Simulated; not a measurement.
# Ir: energy landscapes, part 2 of 2

The task, for Ir: strain the cell along the Voigt pattern (0, 0, 0, 0, 1, 0) and see how energy and stress answer to the strain pattern (0, 0, 0, 1, 0, 0).

DFT PBEsol, scalar-relativistic, plane waves, PAW.

### 11 Point ε = 0.0937

Contents of input.yaml:

```yaml
crystal:
  lattice:
    - [2.7190554922, 0.0, 0.1273877498]
    - [-1.3595277461, 2.3547711306, -0.0636938749]
    - [0.2065116633, 0.0, 4.4079330487]
  atoms:
    - { symbol: Ir, position: [0.6666666667, 0.3333333333, 0.75] }
    - { symbol: Ir, position: [0.3333333333, 0.6666666667, 0.25] }
basis:
  ecutwfc: 420
kpoints:
  mp_grid: { grid: [24, 24, 14] }
hamiltonian:
  xc: pbesol
scf:
  occupations: { method: gaussian, width: 0.15 }
output:
  forces: true
  stress: true
  eigenvalues: true
```

On the command line:

```
$ dft run input.yaml --threads 1 --pin off --max-ram 2560MiB --backend cpu --events-out ev --progress --plain --runs-dir out
```

Standard output (excerpt; [...] marks lines left out):

```text
[...]
SCF converged after 6 iterations
Free energy (F): -23597.842045 eV
[...]
E sigma→0 (E₀):  -23597.827926 eV
Entropy (-TS):   -0.028237 eV (-14.118 meV/atom)
Fermi energy:    25.947113 eV
[...]
--- Forces (eV/Å), atoms counted from 1 ---
  atom   1  Ir    -0.00000000    -0.21153316     0.00000000
  atom   2  Ir     0.00000000     0.21153316     0.00000000
[...]
--- Stress (GPa, compression-positive) ---
        2.105312       0.000000      -9.852442
        0.000000       0.203617      -0.000000
       -9.852441      -0.000000       5.420121
  P = ⅓ Tr σ = 2.5764 GPa (25.764 kbar)
--- Band table (eV; the first three rows and the last of 2114) ---
  k-point 0: bands = ["-67.0806", "-67.0050", "-24.4098", "-23.6384", "-23.6182", "-23.5371", "-23.5203", "-23.5104", "14.5785", "17.6735", "21.7121", "22.0347", "22.0437", "22.6467", "22.7146", "23.5150", "23.7526", "25.0806", "26.0747", "26.1618", "33.1843"]
[...]
```

Run time: 39 s. Hardware: 1 thread of Intel Xeon Platinum 8488C (Sapphire Rapids), shared host; peak memory 1.2 GiB.

### 12 The scan collected

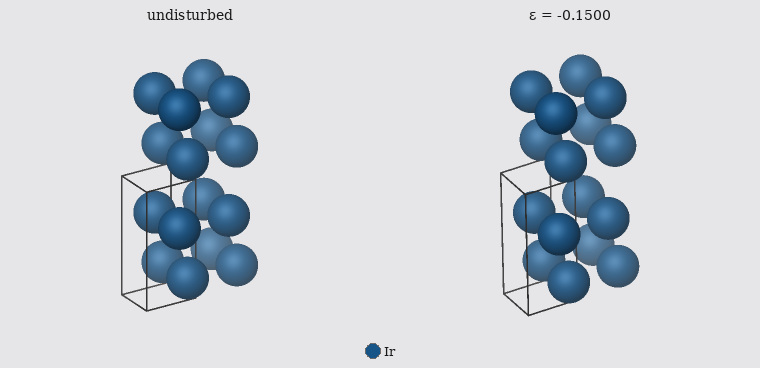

The undisturbed cell and the costliest point of the scan, at one scale, with neighbouring cells.

All points in order; energies are free energies above the reference cell:

```
      ε  ΔE (meV/atom)  stress on the pattern (GPa)  pressure (GPa)
-0.1500          108.7                       -16.75             6.5
-0.0750           26.3                        -7.86             1.7
 0.0000            0.0                         0.00             0.1
 0.0375            6.6                         3.99             0.5
 0.0937           41.1                         9.85             2.6
 0.1125           59.6                        12.02             3.7
 0.1312           81.9                        14.34             5.0
```

Not run, since symmetry makes them alike: 0.1500 repeats -0.1500, -0.1125 repeats 0.1125, 0.0750 repeats -0.0750, -0.0375 repeats 0.0375. Energy, pressure and gap are the same there.

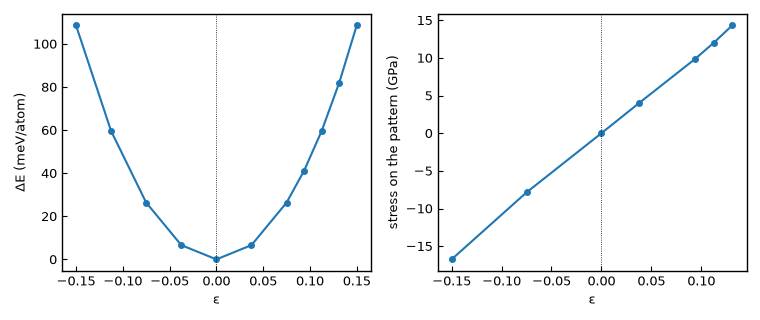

ΔE and stress on the pattern along the scan; points alike by symmetry are filled in.

### 13 Setting up energy and stress against strain

The cell is strained by ε times the Voigt pattern (0, 0, 0, 1, 0, 0) (xx, yy, zz, yz, xz, xy; engineering shear), with fractional coordinates fixed (clamped ions). The stress on the pattern is the sum of the stress components weighted by it, tension positive.

### 14 ε = -0.1000

input.yaml, as its differences from that of step 11:

```diff
@@ -2,5 +2,5 @@
   lattice:
-    - [2.7190554922, 0.0, 0.1273877498]
-    - [-1.3595277461, 2.3547711306, -0.0636938749]
-    - [0.2065116633, 0.0, 4.4079330487]
+    - [2.7190554922, 0.0, 0.0]
+    - [-1.3595277461, 2.3547711306, -0.1177385565]
+    - [0.0, -0.2203966524, 4.4079330487]
   atoms:
```

On the command line:

```
$ dft run input.yaml --threads 1 --pin off --max-ram 2560MiB --backend cpu --events-out ev --progress --plain --runs-dir out
```

Standard output (excerpt; [...] marks lines left out):

```text
Warning: RAYON_NUM_THREADS=1 ignored (pool sized by the plan → 1); use --threads N
[...]
[... 3 set-up lines as earlier in the session ...]
[...]
Crystal: 2 atoms, lattice volume = 28.152 Å³
Basis set: ecut = 420 eV, 559 PW (Γ), exchange–correlation on 40×40×60 points (8 copies of the dense FFT grid, shifted against one another)
Bands: 21, of which v1, the nominal top of the filled ones, is band 17 counted from 1 (16 counted from 0)
[... 1 set-up line as earlier in the session ...]
Space group: C2/m (ITA 12), of the structure as read, at distance tolerance 3.0e-5 Å
k-points: 2114 of 8064
[...]
SCF iter   1: F=—  HF=-23597.833266 eV  |F-HF|=—  |Δ(HF+E_count)|=         —  Δρ=1.18e-2  dr2=1.91e-2  ethr=1.77e-3  ⟨swp⟩=4.5  Hψ=167582  notcnv=0
[...]
SCF iter   6: F=-23597.830786 eV  HF=-23597.830786 eV  |F-HF|=3.78e-8  |Δ(HF+E_count)|=   7.52e-7  Δρ=1.27e-5  dr2=5.46e-8  ethr=2.94e-10  ⟨swp⟩=3.1  Hψ=181321  notcnv=0
[...]
SCF converged after 6 iterations
Free energy (F): -23597.830786 eV
[...]
E sigma→0 (E₀):  -23597.816700 eV
Entropy (-TS):   -0.028172 eV (-14.086 meV/atom)
Fermi energy:    25.956653 eV
[...]
--- Forces (eV/Å), atoms counted from 1 ---
  atom   1  Ir    -0.00000000     0.24307119     0.03634415
  atom   2  Ir     0.00000000    -0.24307119    -0.03634415
[...]
--- Stress (GPa, compression-positive) ---
        0.184698       0.000000      -0.000000
        0.000000       2.403834      10.468153
       -0.000000      10.468147       6.164540
  P = ⅓ Tr σ = 2.9177 GPa (29.177 kbar)
--- Band table (eV; the first three rows and the last of 2114) ---
  k-point 0: bands = ["-67.0714", "-66.9949", "-24.4087", "-23.6288", "-23.6057", "-23.5275", "-23.5108", "-23.4994", "14.5857", "17.6848", "21.6936", "22.0440", "22.0542", "22.6594", "22.7131", "23.5295", "23.7874", "25.0962", "26.0666", "26.1643", "33.2172"]
[...]
```

It took 37 s on 1 thread of Intel Xeon Platinum 8488C (Sapphire Rapids), shared host; peak memory 1.2 GiB.

### 15 At ε = 0.0750

input.yaml, as its differences from that of step 14:

```diff
@@ -3,4 +3,4 @@
     - [2.7190554922, 0.0, 0.0]
-    - [-1.3595277461, 2.3547711306, -0.1177385565]
-    - [0.0, -0.2203966524, 4.4079330487]
+    - [-1.3595277461, 2.3547711306, 0.0883039174]
+    - [0.0, 0.1652974893, 4.4079330487]
   atoms:
```

On the command line:

```
$ dft run input.yaml --threads 1 --pin off --max-ram 2560MiB --backend cpu --events-out ev --progress --plain --runs-dir out
```

Standard output (excerpt; [...] marks lines left out):

```text
[...]
SCF converged after 6 iterations
Free energy (F): -23597.871669 eV
[...]
E sigma→0 (E₀):  -23597.857620 eV
Entropy (-TS):   -0.028099 eV (-14.049 meV/atom)
Fermi energy:    25.920230 eV
[...]
--- Forces (eV/Å), atoms counted from 1 ---
  atom   1  Ir    -0.00000000     0.12892949    -0.01878156
  atom   2  Ir     0.00000000    -0.12892949     0.01878156
[...]
--- Stress (GPa, compression-positive) ---
        0.119099       0.000000       0.000000
        0.000000       1.354887      -7.835386
        0.000000      -7.835383       3.597612
  P = ⅓ Tr σ = 1.6905 GPa (16.905 kbar)
--- Band table (eV; the first three rows and the last of 2114) ---
  k-point 0: bands = ["-67.1046", "-67.0313", "-24.4130", "-23.6642", "-23.6506", "-23.5622", "-23.5464", "-23.5383", "14.5598", "17.6439", "21.7628", "22.0104", "22.0160", "22.6470", "22.6802", "23.4927", "23.6489", "25.0404", "26.0978", "26.1537", "33.0985"]
[...]
```

It took 36 s on 1 thread of Intel Xeon Platinum 8488C (Sapphire Rapids), shared host; peak memory 1.2 GiB.

### 16 At ε = -0.0500

input.yaml, as its differences from that of step 15:

```diff
@@ -3,4 +3,4 @@
     - [2.7190554922, 0.0, 0.0]
-    - [-1.3595277461, 2.3547711306, 0.0883039174]
-    - [0.0, 0.1652974893, 4.4079330487]
+    - [-1.3595277461, 2.3547711306, -0.0588692783]
+    - [0.0, -0.1101983262, 4.4079330487]
   atoms:
```

On the command line:

```
$ dft run input.yaml --threads 1 --pin off --max-ram 2560MiB --backend cpu --events-out ev --progress --plain --runs-dir out
```

Standard output (excerpt; [...] marks lines left out):

```text
[...]
SCF converged after 6 iterations
Free energy (F): -23597.900821 eV
[...]
E sigma→0 (E₀):  -23597.887170 eV
Entropy (-TS):   -0.027301 eV (-13.651 meV/atom)
Fermi energy:    25.891697 eV
[...]
--- Forces (eV/Å), atoms counted from 1 ---
  atom   1  Ir    -0.00000000     0.05568596     0.00603530
  atom   2  Ir     0.00000000    -0.05568596    -0.00603530
[...]
--- Stress (GPa, compression-positive) ---
        0.044626       0.000000      -0.000000
        0.000000       0.574447       5.284515
       -0.000000       5.284514       1.825415
  P = ⅓ Tr σ = 0.8148 GPa (8.148 kbar)
--- Band table (eV; the first three rows and the last of 2114) ---
  k-point 0: bands = ["-67.1282", "-67.0572", "-24.4148", "-23.6896", "-23.6836", "-23.5849", "-23.5720", "-23.5676", "14.5414", "17.6145", "21.8197", "21.9860", "21.9885", "22.6395", "22.6555", "23.4677", "23.5413", "25.0010", "26.1212", "26.1464", "33.0134"]
[...]
```

Wall time 38 s (1 thread of Intel Xeon Platinum 8488C (Sapphire Rapids), shared host); peak memory 1.2 GiB.

### 17 ε = 0.0250

input.yaml, as its differences from that of step 16:

```diff
@@ -3,4 +3,4 @@
     - [2.7190554922, 0.0, 0.0]
-    - [-1.3595277461, 2.3547711306, -0.0588692783]
-    - [0.0, -0.1101983262, 4.4079330487]
+    - [-1.3595277461, 2.3547711306, 0.0294346391]
+    - [0.0, 0.0550991631, 4.4079330487]
   atoms:
```

On the command line:

```
$ dft run input.yaml --threads 1 --pin off --max-ram 2560MiB --backend cpu --events-out ev --progress --plain --runs-dir out
```

Standard output (excerpt; [...] marks lines left out):

```text
Warning: RAYON_NUM_THREADS=1 ignored (pool sized by the plan → 1); use --threads N
[...]
[... 3 set-up lines as earlier in the session ...]
[...]
Crystal: 2 atoms, lattice volume = 28.218 Å³
Basis set: ecut = 420 eV, 557 PW (Γ), exchange–correlation on 40×40×60 points (8 copies of the dense FFT grid, shifted against one another)
Bands: 21, of which v1, the nominal top of the filled ones, is band 17 counted from 1 (16 counted from 0)
[... 2 set-up lines as earlier in the session ...]
k-points: 2114 of 8064
[...]
SCF iter   1: F=—  HF=-23597.919452 eV  |F-HF|=—  |Δ(HF+E_count)|=         —  Δρ=1.07e-2  dr2=1.63e-2  ethr=1.77e-3  ⟨swp⟩=4.5  Hψ=167603  notcnv=0
[...]
SCF iter   6: F=-23597.918424 eV  HF=-23597.918424 eV  |F-HF|=7.79e-10  |Δ(HF+E_count)|=   4.56e-9  Δρ=2.23e-6  dr2=1.13e-9  ethr=4.55e-11  ⟨swp⟩=1.8  Hψ=146264  notcnv=0
[...]
SCF converged after 6 iterations
Free energy (F): -23597.918424 eV
[...]
E sigma→0 (E₀):  -23597.905167 eV
Entropy (-TS):   -0.026515 eV (-13.257 meV/atom)
Fermi energy:    25.874417 eV
[...]
--- Forces (eV/Å), atoms counted from 1 ---
  atom   1  Ir     0.00000000     0.01382195    -0.00074785
  atom   2  Ir     0.00000000    -0.01382195     0.00074785
[...]
--- Stress (GPa, compression-positive) ---
       -0.023857       0.000000       0.000000
        0.000000       0.103966      -2.665782
        0.000000      -2.665782       0.782938
  P = ⅓ Tr σ = 0.2877 GPa (2.877 kbar)
--- Band table (eV; the first three rows and the last of 2114) ---
  k-point 0: bands = ["-67.1425", "-67.0728", "-24.4156", "-23.7050", "-23.7036", "-23.5974", "-23.5875", "-23.5862", "14.5303", "17.5968", "21.8574", "21.9713", "21.9719", "22.6362", "22.6404", "23.4530", "23.4721", "24.9775", "26.1356", "26.1419", "32.9621"]
[...]
```

Wall time 36 s (1 thread of Intel Xeon Platinum 8488C (Sapphire Rapids), shared host); peak memory 1.2 GiB.

### 18 A further run, with the input changed

input.yaml, as its differences from that of step 17:

```diff
@@ -16,5 +16,7 @@
   occupations: { method: gaussian, width: 0.15 }
+  max_iter: 50
 output:
   forces: true
+  eigenvalues: true
   stress: true
-  eigenvalues: true
+total_charge: -4
```

On the command line:

```
$ dft run input.yaml --threads 1 --pin off --max-ram 2560MiB --backend cpu --events-out ev --progress --plain --runs-dir out
```

Standard output (excerpt; [...] marks lines left out):

```text
Warning: RAYON_NUM_THREADS=1 ignored (pool sized by the plan → 1); use --threads N
[...]
[... 3 set-up lines as earlier in the session ...]
[...]
Crystal: 2 atoms, lattice volume = 28.218 Å³
Basis set: ecut = 420 eV, 557 PW (Γ), exchange–correlation on 40×40×60 points (8 copies of the dense FFT grid, shifted against one another)
Bands: 23, of which v1, the nominal top of the filled ones, is band 19 counted from 1 (18 counted from 0)
[... 2 set-up lines as earlier in the session ...]
k-points: 2114 of 8064
[...]
SCF iter   1: F=—  HF=-23499.690536 eV  |F-HF|=—  |Δ(HF+E_count)|=         —  Δρ=3.36e-1  dr2=2.80e1  ethr=1.77e-3  ⟨swp⟩=5.0  Hψ=218037  notcnv=0
[...]
SCF iter   7: F=-23489.075954 eV  HF=-23489.075954 eV  |F-HF|=8.25e-9  |Δ(HF+E_count)|=   2.43e-7  Δρ=1.01e-5  dr2=1.90e-8  ethr=2.63e-10  ⟨swp⟩=6.0  Hψ=222667  notcnv=0
[...]
SCF converged after 7 iterations
Free energy (F): -23489.075954 eV
[...]
E sigma→0 (E₀):  -23489.072688 eV
Entropy (-TS):   -0.006533 eV (-3.266 meV/atom)
Fermi energy:    29.080731 eV
[...]
--- Forces (eV/Å), atoms counted from 1 ---
  atom   1  Ir     0.00000000     0.01215900    -0.00089038
  atom   2  Ir     0.00000000    -0.01215900     0.00089038
[...]
--- Stress (GPa, compression-positive) ---
       13.544720       0.000000       0.000000
        0.000000      13.533765      -1.967781
        0.000000      -1.967781      32.507457
  P = ⅓ Tr σ = 19.8620 GPa (198.620 kbar)
--- Band table (eV; the first three rows and the last of 2114) ---
  k-point 0: bands = ["-64.5614", "-64.4791", "-22.2301", "-21.4113", "-21.4105", "-21.2793", "-21.2755", "-21.2506", "13.3401", "17.2329", "22.4655", "22.4874", "22.4883", "23.3054", "23.3111", "23.7628", "24.2736", "24.2909", "27.2193", "27.2282", "33.3302", "37.8960", "40.1523"]
[...]
```

It took 60 s on 1 thread of Intel Xeon Platinum 8488C (Sapphire Rapids), shared host; peak memory 1.2 GiB.

### 19 A look at that input

The run converged and reported no error. It gives a pressure of 20 GPa, far from the sound run.

In the input, total_charge is -4. With this charge the calculation describes a differently charged system.

To undo it: delete total_charge (the default then holds).

```
    run     ending   energy change  pressure (GPa)  gap (eV)  force (eV/Å)  cycles  time
step 17  converged               -             0.3      0.00          0.01       6  36 s
altered  converged  not comparable            19.9      0.00          0.01       7  60 s
```

A change of charge puts the total energy on another scale; the pressure goes from 0.3 to 19.9 GPa. A charged periodic cell is neutralised by a uniform background, so its energy and pressure also depend on the cell's size. Cost: 7 SCF cycles against 6, 60 s against 36 s.

### 20 ε = 0.0875

input.yaml, as its differences from that of step 17:

```diff
@@ -3,4 +3,4 @@
     - [2.7190554922, 0.0, 0.0]
-    - [-1.3595277461, 2.3547711306, 0.0294346391]
-    - [0.0, 0.0550991631, 4.4079330487]
+    - [-1.3595277461, 2.3547711306, 0.103021237]
+    - [0.0, 0.1928470709, 4.4079330487]
   atoms:
@@ -20 +20,5 @@
   eigenvalues: true
+  write_density: true
+  write_potential: true
+  elf: true
+  volumetric_format: npy
```

On the command line:

```
$ dft run input.yaml --threads 1 --pin off --max-ram 2560MiB --backend cpu --events-out ev --progress --plain --runs-dir out
```

Standard output (excerpt; [...] marks lines left out):

```text
Warning: RAYON_NUM_THREADS=1 ignored (pool sized by the plan → 1); use --threads N
[...]
[... 3 set-up lines as earlier in the session ...]
[...]
Crystal: 2 atoms, lattice volume = 28.169 Å³
Basis set: ecut = 420 eV, 561 PW (Γ), exchange–correlation on 40×40×60 points (8 copies of the dense FFT grid, shifted against one another)
Bands: 21, of which v1, the nominal top of the filled ones, is band 17 counted from 1 (16 counted from 0)
[... 2 set-up lines as earlier in the session ...]
k-points: 2114 of 8064
[...]
SCF iter   1: F=—  HF=-23597.854902 eV  |F-HF|=—  |Δ(HF+E_count)|=         —  Δρ=1.16e-2  dr2=1.85e-2  ethr=1.77e-3  ⟨swp⟩=4.5  Hψ=167355  notcnv=0
[...]
SCF iter   6: F=-23597.852741 eV  HF=-23597.852741 eV  |F-HF|=8.11e-10  |Δ(HF+E_count)|=   4.03e-7  Δρ=1.02e-5  dr2=9.79e-9  ethr=2.94e-10  ⟨swp⟩=6.1  Hψ=276706  notcnv=0
[...]
SCF converged after 6 iterations
Free energy (F): -23597.852741 eV
[...]
E sigma→0 (E₀):  -23597.838623 eV
Entropy (-TS):   -0.028236 eV (-14.118 meV/atom)
Fermi energy:    25.937765 eV
[...]
--- Forces (eV/Å), atoms counted from 1 ---
  atom   1  Ir     0.00000000     0.18011383    -0.02716012
  atom   2  Ir     0.00000000    -0.18011383     0.02716012
[...]
--- Stress (GPa, compression-positive) ---
        0.153082       0.000000       0.000000
        0.000000       1.849060      -9.127427
        0.000000      -9.127422       4.775288
  P = ⅓ Tr σ = 2.2591 GPa (22.591 kbar)
--- Band table (eV; the first three rows and the last of 2114) ---
  k-point 0: bands = ["-67.0892", "-67.0145", "-24.4113", "-23.6477", "-23.6295", "-23.5465", "-23.5298", "-23.5200", "14.5718", "17.6630", "21.7293", "22.0261", "22.0338", "22.6525", "22.6957", "23.5095", "23.7147", "25.0662", "26.0831", "26.1585", "33.1537"]
[...]
```

It took 55 s on 1 thread of Intel Xeon Platinum 8488C (Sapphire Rapids), shared host; peak memory 1.1 GiB.

The maps below are laid out on this run's own conventional cell (a, b, c = 4.714, 2.719, 4.412 Å).

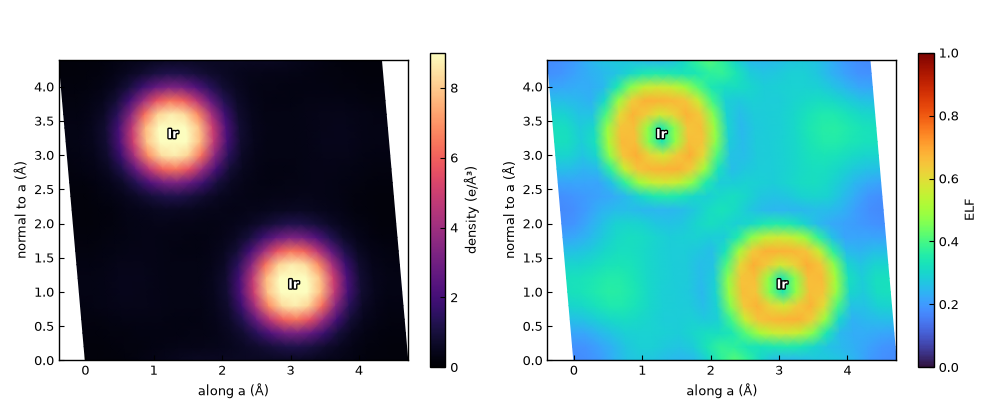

Density (left) and ELF (right) in a lattice plane of the grid's cell (edges 4.71 and 4.41 Å, at 0.000 of the third edge), which holds Ir. Only atoms in the plane are labelled. Both are smooth fields of the valence electrons: close to the nuclei they are not physical.

### 21 All points together

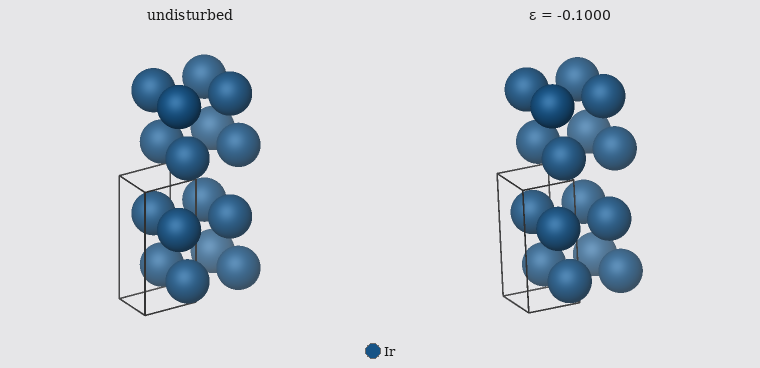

The undisturbed cell and the costliest point of the scan, at one scale, with neighbouring cells.

All points in order; energies are free energies above the reference cell:

```
      ε  ΔE (meV/atom)  stress on the pattern (GPa)  pressure (GPa)
-0.1000           46.8                       -10.47             2.9
-0.0500           11.7                        -5.28             0.8
 0.0000            0.0                         0.00             0.1
 0.0250            2.9                         2.67             0.3
 0.0750           26.3                         7.84             1.7
 0.0875           35.8                         9.13             2.3
```

Not run, since symmetry makes them alike: 0.1000 repeats -0.1000, -0.0750 repeats 0.0750, 0.0500 repeats -0.0500, -0.0250 repeats 0.0250. Energy, pressure and gap are the same there.

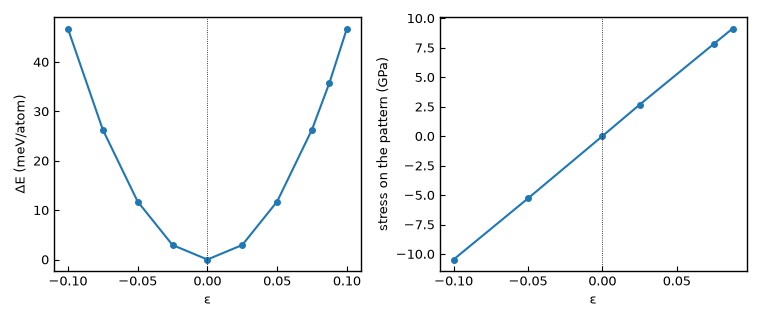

ΔE and stress on the pattern along the scan; points alike by symmetry are filled in.

### 22 What came out

This closing draws on all 2 parts.

| quantity | value |
| --- | --- |
| slope of the stress at ε = 0, from the points at -0.0750, 0 and 0.0375 (strain scan, step 4) | 106 GPa |
| slope of the stress at ε = 0, from the points at -0.0500, 0 and 0.0250 (energy and stress against strain, step 13) | 106 GPa |
| step 3, run with mp_grid.grid [16, 16, 9], mixing.algorithm broyden, mixing.beta 0.3 (against step 2) | +1.5 meV/atom |
| step 10, run with xc lda, eigensolver.kind davidson, ecutwfc left out (against step 9) | converged; the pressure goes from 5.0 to -0.9 GPa |
| step 18, run with total_charge -4 (against step 17) | converged, 7 SCF cycles; not a sound result |

What this shows: Strain scan, step 4: from the stress slope, C55 is about 106 GPa with the ions clamped; letting the atoms relax could not make it stiffer. The step is wide, so higher orders mix in. The undisturbed cell stays the lowest of the sampled points. Energy and stress against strain, step 13: the slope of the stress at zero strain, 106 GPa, estimates C44 with clamped ions in this Cartesian frame; letting the atoms relax could not make it stiffer. The runs treat Ir without spin-orbit coupling.
